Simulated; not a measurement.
# TaN+ (doublet): trial inputs and their diagnosis

2 inputs are run for TaN+ (doublet) as typed; the log has to tell whether the result can be used and what must change.

Method: the settings change from run to run; program: unnamed code, Gaussian basis.

12 further runs of the same task are left out: 5 for a known fault of the program, 3 that didn't finish, 4 set aside as unsound or not needed. Runs told in other sessions of the task aren't counted.

### 1 What is computed

The geometry is a PBE0/def2-TZVP stationary point (not a proven minimum). No spin-orbit coupling is included. Elements past krypton take def2 core potentials.

2 atoms, charge 1, spin multiplicity 2.

Atoms are counted from 1 here; the program's logs count them from 0.

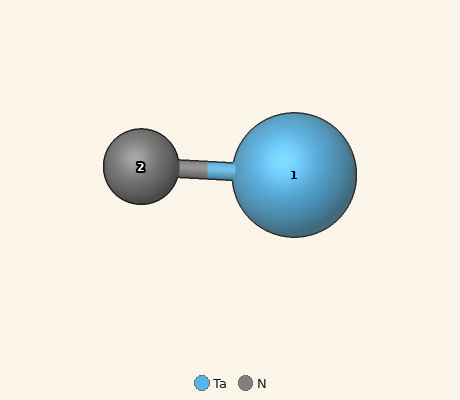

The structure; tantalum blue, nitrogen grey; atoms are numbered from 1 in the order of the file.

### 2 Try 1

File in.yaml:

```yaml
crystal:
  periodic: [false, false, false]
  atoms:
    - {symbol: Ta, position_ang: [0.000000, 0.000000, 0.000000]}
    - {symbol: N, position_ang: [0.000000, 0.000000, 1.646000]}
basis:
  gaussian: {orbitals: def2-SVP}
total_charge: 1
magnetization: {spin_polarized: false, initial_magnetization: 1}
correlation: {method: sc_nevpt2, electrons: outside_noble_gas, active_space: {window: {electrons: 2, orbitals: 200}}}
scf: {omitted_lower_state_checks: [cluster_reference]}
```

Run with:

```
dft run in.yaml --threads 1 --pin off --events-out ev --progress --plain --max-ram 2393MiB
```

What it wrote:

```text
Functional definition: HF
  name "HF"
  cite "Fock, Z. Phys. 61, 126 (1930) doi:10.1007/BF01340294"
  parent pbe
  exchange = exact_x
  correlation = 0
these checks for a lower state are left out or cut short: cluster_reference
457 factors; integrals over basis functions are off by at most 9.7e-4 eV
mean field evaluation 1: about -2978.2048 eV, gradient 1.0e2 eV
mean field evaluation 2: about -2978.2133 eV, gradient 1.0e2 eV
mean field evaluation 4: about -3002.5221 eV, gradient 2.2e1 eV
mean field evaluation 8: about -3003.8584 eV, gradient 2.2e-1 eV
mean field evaluation 16: about -3001.7399 eV, gradient 2.1e-1 eV
mean field evaluation 32: about -3001.2480 eV, gradient 2.7e0 eV
mean field evaluation 64: about -3003.9493 eV, gradient 1.0e-1 eV
mean field evaluation 96: about -3001.2721 eV, gradient 2.7e0 eV
mean field evaluation 128: about -2995.5996 eV, gradient 1.3e0 eV
mean field evaluation 160: about -3003.8588 eV, gradient 1.2e-2 eV
mean field -3003.94962755 eV, -110.3931126622 hartree, gradient 2.2e-6 eV, S^2 0.750000; 9 other end points of the search recorded, 0 dependent functions left out
reference -3003.94962755 eV, -110.3931126622 hartree; 10, 9 occupied and 36, 37 virtual orbitals, 457 factors
Error: 2 electrons in 200 orbitals form no window around the highest filled level of the reference
```

Run time: 1.6 s. Hardware: 1 thread of Arm Neoverse V1, shared host.

What is wrong: The run stopped with an error. The active window can't be built from these electrons and orbitals. Fix: choose counts that fit the spin, the electrons and the basis.

### 3 Try 2

File in.yaml:

```yaml
crystal:
  periodic: [false, false, false]
  atoms:
    - {symbol: Ta, position_ang: [0.000000, 0.000000, 0.000000]}
    - {symbol: N, position_ang: [0.000000, 0.000000, 1.646000]}
basis:
  gaussian: {orbitals: def2-SVPD}
total_charge: 1
magnetization: {spin_polarized: false, initial_magnetization: 1}
correlation: {method: fic_mrcisd_q, electrons: outside_noble_gas, active_space: {window: {electrons: 3, orbitals: 3}, places: [1, 2]}}
```

The command is unchanged.

What it wrote:

```text
Error: invalid value for `correlation.active_space`: name one of window, places and ras
```

Wall time 0.03 s (1 thread of Arm Neoverse V1, shared host).

What is wrong: The run was refused. The active space is defined twice. Cure: keep one definition.

### 4 How the runs ended

```csv
try,level,ended,cause,time
1,"NEVPT2(2,200)/def2-SVP",stopped by an error,the active window can't be built from these electrons and orbitals,1.6 s
2,"MRCISD+Q(3,3)/def2-SVPD",refused,the active space is defined twice,0.03 s
```

1 stopped by an error, 1 refused.
